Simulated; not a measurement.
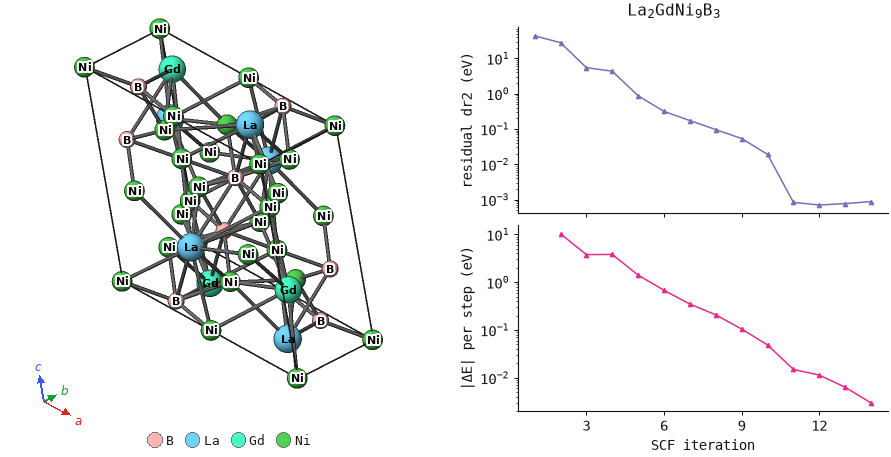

Beside the plot: the structure.

The plot shows the SCF iterations of a calculation: density residual dr2, step-to-step change of the Harris–Foulkes energy. dr2 is the charge part; the magnetisation has a residual of its own.

System: La$_{2}$GdNi$_{9}$B$_{3}$ (30 atoms in the cell).
Method: DFT PBE, scalar-relativistic, plane waves, PAW; cutoff 420 eV, 4×4×4 k-mesh, Gaussian smearing of 0.05 eV, collinear spins.

Q: Did the calculation converge?

A: It did not finish: the time limit cut it off after 14 iterations. The residual comes down slowly and unevenly, and has reached only 9 × 10⁻⁴ when the run stops. The program keeps the magnetisation out of the quasi-Newton mixer until iteration 13 and then restarts the mixer with it.

The PBE cell relaxation behind this (30 atoms in its input) was stopped at its time limit after 5.2 min of wall time on 8 threads of Arm Neoverse V1, with a peak memory of 8 GiB. The host was shared, so the time is rough. The program was a development build.
